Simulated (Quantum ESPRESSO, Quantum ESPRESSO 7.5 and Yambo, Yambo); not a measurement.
# Excitons of RbCl (Fm-3m) on ever denser meshes

Aim: follow the lowest exciton of RbCl (Fm-3m) as the mesh is refined.

Main program and level: Quantum ESPRESSO 7.5 and Yambo 5.3.0; PBE and many-body steps on it, plane waves.

### 1. The structure

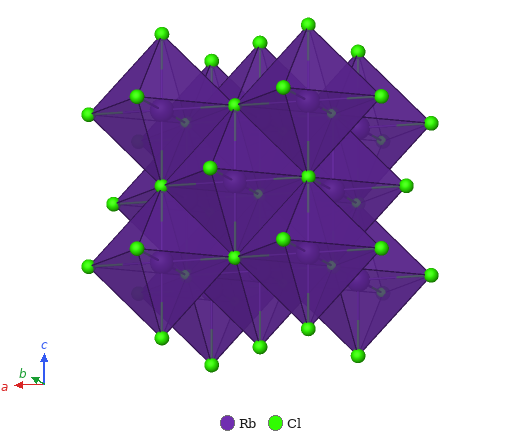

The cell as given, from a free direction (rubidium purple, chlorine green). This picture shows the conventional cell, with its axes. Some periodic images of atoms are drawn too.

Structure file:

```cif
data_structure
_symmetry_space_group_name_H-M 'P 1'
_symmetry_Int_Tables_number 1
_cell_length_a 4.6521
_cell_length_b 4.6521
_cell_length_c 4.6521
_cell_angle_alpha 60.000
_cell_angle_beta 60.000
_cell_angle_gamma 60.000
_cell_volume 71.19
loop_
_atom_site_label
_atom_site_type_symbol
_atom_site_fract_x
_atom_site_fract_y
_atom_site_fract_z
_atom_site_occupancy
Rb1 Rb 0.00000 0.00000 0.00000 1
Cl2 Cl 0.50000 0.50000 0.50000 1
```

The cell and positions come from the Crystallography Open Database and are kept as given unless a step says otherwise.

### 2. Empty states on the mesh, 4×4×4 mesh, 169 bands

This step: Quantum ESPRESSO 7.5; DFT, PBE, plane waves, norm-conserving pseudopotentials.

The sums over transitions need many empty states on a uniform mesh; this step solves for them.

File pw.in:

```
&control
  calculation = 'nscf'
  prefix = 'x'
  outdir = 'o'
  pseudo_dir = 'pseudo'
/
&system
  ibrav = 0
  nat = 2
  ntyp = 2
  ecutwfc = 50.0
  nbnd = 169
  force_symmorphic = .true.
/
&electrons
  conv_thr = 1e-9
  electron_maxstep = 80
  diago_full_acc = .true.
  diago_thr_init = 5e-6
/
ATOMIC_SPECIES
  Rb 85.468 Rb.upf
  Cl 35.45 Cl.upf
CELL_PARAMETERS angstrom
  0.0000000000 3.2895000000 3.2895000000
  3.2895000000 0.0000000000 3.2895000000
  3.2895000000 3.2895000000 -0.0000000000
ATOMIC_POSITIONS crystal
  Rb 0.0000000000 0.0000000000 0.0000000000
  Cl 0.5000000000 0.5000000000 0.5000000000
K_POINTS automatic
  4 4 4 0 0 0
```

Run with:

```sh
OMP_NUM_THREADS=1 mpirun -n 8 pw.x -nk 4 -in pw.in > pw.out
```

The program printed:

```text
Program PWSCF v.7.5 starts

     This program is part of the open-source Quantum ESPRESSO suite
     for quantum simulation of materials; please cite
         "P. Giannozzi et al., J. Phys.:Condens. Matter 21 395502 (2009);
         "P. Giannozzi et al., J. Phys.:Condens. Matter 29 465901 (2017);
         "P. Giannozzi et al., J. Chem. Phys. 152 154105 (2020);
     in publications or presentations arising from this work. More details at

     Atomic positions and unit cell read from directory:
     o/x.save/

     Message from routine setup:
[...]
98.4239

          k =-0.3536-0.3536 0.3536 (  2884 PWs)   bands (ev):

[...]
52.4359  52.7391  55.5416  55.5416  56.5941  56.5941  56.8738  56.8738
     [... 10 further rows ...]
    94.7463  94.7463  94.8228  95.1844  95.8485  95.8485  98.0613  98.0613
    98.0763

          k = 0.3536 0.0000 0.0000 (  2858 PWs)   bands (ev):

     [... further k-points ...]

     highest occupied, lowest unoccupied level (ev):     1.0595    6.0622

     XML data file, pseudopotentials, collected wavefunctions

=------------------------------------------------------------------------------=
   JOB DONE.
=------------------------------------------------------------------------------=
```

Wall time 5.3 s (8 MPI ranks of Intel Xeon at 2.60GHz (Ice Lake), shared host); peak memory 0.6 GiB.

This step gave:

```
gap                                                           : 5.003 eV
k of the valence top                                          : 0, 0, 0
k of the conduction bottom                                    : 0, 0, 0
least direct gap                                              : 5.003 eV
k points computed                                             : 8
lowest point of the top converged band, above the valence top : 94.4800 eV
```

On this mesh the gap is 5.003 eV.

The density comes from a self-consistent run that is not shown.

### 3. Conversion and set-up

This step: Yambo 5.3.0; conversion and set-up on PBE, plane waves, norm-conserving pseudopotentials.

The states are converted to the many-body program's format and the q mesh is built.

Run with:

```sh
(cd o/x.save; p2y > p2y.log; mv SAVE ../..); yambo > setup.log
```

The program printed:

```text
 Yambo, version 5.3.0

 [02] CORE Variables Setup
 =========================

  [02.01] Unit cells
  ==================

  Cell kind             :  FCC
  Atoms in the cell     :  Rb  Cl
  number of Rb atoms    :  1
  number of Cl atoms    :  1

  List of atomic masses
  Mass of Rb    :  85.46800
  Mass of Cl    :  35.45000

  List of atomic coordinates    : [cc]
  Rb1       :  0.000000  0.000000  0.000000  order 1
  Cl1       :  6.216254  6.216254  6.216254  order 2

  Alat factors          :  6.216254  6.216254  6.216254 [a.u.]
  Direct lattice volume :  480.4147 [a.u.]
[...]
==========================================

 IBZ Q-points                                      :   8
 BZ  Q-points                                      :   64

 K/Q-points units:
 rlu = crystal or reduced units; cc = cartesian coordinates; iku = interal k-units

 Q [1]          [rlu]:  0.000000  0.000000  0.000000
 Q [2]          [rlu]: -0.83742E-17 -0.83742E-17  0.25000
 Q [3]          [rlu]:  0.16748E-16  0.16748E-16 -0.50000
[...]
Q [7]          [rlu]: -0.19834E-16 -0.50000     -0.50000
 Q [8]          [rlu]:  0.250000 -0.500000 -0.250000

  [03.01] X indexes
  =================

   [03.01.01] Sigma indexes
   ========================

 [06] Game Over & Game summary
```

### 4. Screening and self-energy, 4×4×4 mesh, 169 bands, screening to 163.3 eV

Now the one-shot GW correction: screening in the RPA, then the self-energy of the levels asked for.

This step: G0W0 on PBE, plane waves, norm-conserving pseudopotentials.

File gw1.in:

```
HF_and_locXC
gw0
dyson
ppa
em1d
rim_cut
RandQpts= 1000000
RandGvec= 1 RL
EXXRLvcs= 50 Ry
VXCRLvcs= 200 Ry
Chimod= "HARTREE"
% BndsRnXp
 1 | 169 |
%
NGsBlkXp= 12 Ry
% LongDrXp
 1 | 1 | 1 |
%
% GbndRnge
 1 | 169 |
%
DysSolver= "n"
ExtendOut
PPAPntXp= 27.21138 eV
% QPkrange
 1 | 1 | 7 | 10 |
%
```

Run with:

```sh
OMP_NUM_THREADS=1 mpirun -n 8 yambo -F gw1.in -J gw1 -C gw1 > gw1.log
```

The program printed:

```text
 Yambo, version 5.3.0

 [02] CORE Variables Setup
 =========================

  [... cell, symmetries and grids as in the set-up ...]

  [02.05] Energies & Occupations
  ==============================

  [X] === General ===
  [X] Electronic Temperature                        :  0.000000  0.000000 [eV K]
  [X] Bosonic    Temperature                        :  0.000000  0.000000 [eV K]
  [X] Finite Temperature mode                       : no
  [X] El. density                                   :  0.22475E+24 [cm-3]
[...]
Sx RL components                                 :  2891

   QP @ state[ 1 ] K range                          :  1  1
   QP @ state[ 1 ] b range                          :   7  10
   GF energies kind                                 : Perdew, Burke & Ernzerhof(X)+Perdew, Burke & Ernzerhof(C)
   GF WF`s kind                                     : Perdew, Burke & Ernzerhof(X)+Perdew, Burke & Ernzerhof(C)
   Xs energies kind                                 : Perdew, Burke & Ernzerhof(X)+Perdew, Burke & Ernzerhof(C)
   Xs WF`s kind                                     : Perdew, Burke & Ernzerhof(X)+Perdew, Burke & Ernzerhof(C)

 [11] Game Over & Game summary
```

This step gave:

| Item | Value |
| --- | --- |
| G0W0 gap on the points computed | 7.804 eV |
| starting gap on the mesh | 5.003 eV |
| k of the valence top | 0, 0, 0 |
| k of the conduction bottom | 0, 0, 0 |
| least direct G0W0 gap on the computed points | 7.804 eV |

The gap on the mesh goes from 5.00 eV to 7.80 eV, a correction of +2.80 eV.

The gap opens by 2.801 eV; the next steps shift the empty bands rigidly by 2.801 eV. The exciton steps add spin-orbit coupling, which this shift does not hold.

### 5. Empty states on the mesh, 4×4×4 mesh, 48 bands

This step: Quantum ESPRESSO 7.5; DFT, PBE with spin-orbit coupling, plane waves, norm-conserving pseudopotentials.

Edit pw.in of step 2 so:

```diff
@@ -11,4 +11,6 @@
   ecutwfc = 50.0
-  nbnd = 169
+  nbnd = 48
   force_symmorphic = .true.
+  noncolin = .true.
+  lspinorb = .true.
 /
```

Run with:

```sh
OMP_NUM_THREADS=1 mpirun -n 8 pw.x -nk 4 -in pw.in > pw.out
```

The program printed:

```text
[banner, memory and clock lines left out]
Program PWSCF v.7.5 starts

     Atomic positions and unit cell read from directory:
     o/x.save/

     Message from routine setup:
     using ibrav=0 with symmetry is DISCOURAGED, use correct ibrav instead

     bravais-lattice index     =            0
     lattice parameter (alat)  =       8.7911  a.u.
     unit-cell volume          =     480.4147 (a.u.)^3
     number of atoms/cell      =            2
     number of atomic types    =            2
     number of electrons       =        16.00
[...]
6.0644   6.0644   9.0424   9.0424   9.0424   9.0424   9.0559   9.0559
[...]
k = 0.1768 0.1768-0.1768 (  2872 PWs)   bands (ev):

[...]
k =-0.3536-0.3536 0.3536 (  2884 PWs)   bands (ev):

[...]
13.1841  13.1841  15.1255  15.1255  15.2789  15.2789  15.3170  15.3170
    19.4210  19.4210  20.4984  20.4984  22.1403  22.1404  22.1798  22.1798

          k = 0.3536 0.0000 0.0000 (  2858 PWs)   bands (ev):

     [... further k-points ...]

     highest occupied, lowest unoccupied level (ev):     1.1060    6.0644

     XML data file, pseudopotentials, collected wavefunctions
```

Wall time 3.9 s (8 MPI ranks); peak memory 0.53 GiB; 30 s of CPU time.

This step gave:

| Property | Result |
| --- | --- |
| gap | 4.958 eV |
| k of the valence top | 0, 0, 0 |
| k of the conduction bottom | 0, 0, 0 |
| least direct gap | 4.958 eV |
| k points computed | 8 |
| lowest point of the top converged band, above the valence top | 19.64 eV |

On this mesh the gap is 4.958 eV.

The density comes from a self-consistent run that is not shown, made with spin-orbit coupling and fully relativistic files.

### 6. Conversion and set-up

This step: Yambo 5.3.0; conversion and set-up on PBE with spin-orbit coupling, plane waves, norm-conserving pseudopotentials.

Run with:

```sh
(cd o/x.save; p2y > p2y.log; mv SAVE ../..); yambo > setup.log
```

The program printed:

```text
 Yambo, version 5.3.0

 [02] CORE Variables Setup
 =========================

  [02.01] Unit cells
  ==================

  Cell kind             :  FCC
  Atoms in the cell     :  Rb  Cl
  number of Rb atoms    :  1
  number of Cl atoms    :  1

  List of atomic masses
  Mass of Rb    :  85.46800
  Mass of Cl    :  35.45000

  List of atomic coordinates    : [cc]
  Rb1       :  0.000000  0.000000  0.000000  order 1
  Cl1       :  6.216254  6.216254  6.216254  order 2

  Alat factors          :  6.216254  6.216254  6.216254 [a.u.]
  Direct lattice volume :  480.4147 [a.u.]
[...]
==========================================

 IBZ Q-points                                      :   8
 BZ  Q-points                                      :   64

 K/Q-points units:
 rlu = crystal or reduced units; cc = cartesian coordinates; iku = interal k-units

 Q [1]          [rlu]:  0.000000  0.000000  0.000000
 Q [2]          [rlu]: -0.83742E-17 -0.83742E-17  0.25000
 Q [3]          [rlu]:  0.16748E-16  0.16748E-16 -0.50000
[...]
Q [7]          [rlu]: -0.19834E-16 -0.50000     -0.50000
 Q [8]          [rlu]:  0.250000 -0.500000 -0.250000

  [03.01] X indexes
  =================

   [03.01.01] Sigma indexes
   ========================

 [06] Game Over & Game summary
```

(Part 1 of 3 ends here.)

[Paths, hosts, dates, memory and timing lines, banners, echoed tables and standing remarks are left out of the program output.]

[Logs are printed without paths, hosts, clocks, repeated set-up lines and the standing remarks that a program may print on its own settings, such as how far it seeks lower states.]

[Runs of the session that timed out or met a known fault of the program may be left out.]

[Hosts, paths, dates, database ids (printed as entryN), source tags and the programs' standing remarks are cut or masked in the printed files.]
